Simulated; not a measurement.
# Electron bands of SnO₂

Cassiterite (SnO₂) (space group P4₂/mnm, No. 136); a = 4.738 Å and c = 3.187 Å. The plot shows bands computed with PBE (a plane-wave cutoff of 420 eV and 6 × 6 × 8 k-points). Dots are the computed points. Zero is the top of the valence band.

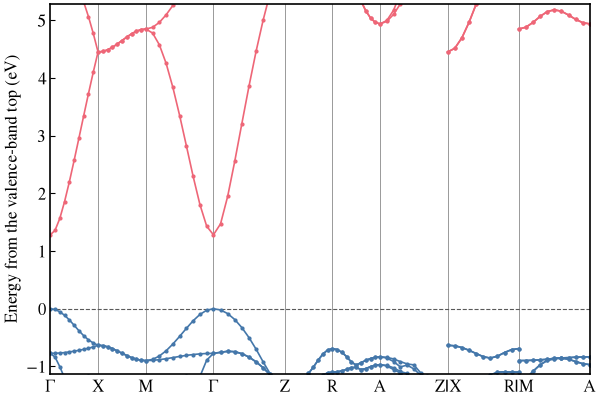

**Where on the path is the highest filled state?** At Γ.

**Where is the bottom of the conduction band?** At Γ.

**Is the gap on this path direct, and how large is it?** Direct, 1.28 eV.

Gaps from PBE tend to fall short of measured ones, often by a third or more. Spin–orbit coupling is left out; with Sn in the crystal it would split and shift some of these bands, gaps included.

Run time: 4.2 s on 1 × NVIDIA H100 80GB HBM3 (shared by up to 3 runs) with 3 threads of AMD EPYC 7R13 (Zen 3), shared host (SCF and bands, PBE, SnO2, 6 atoms, k-mesh 6×6×8, cutoff 420 eV).
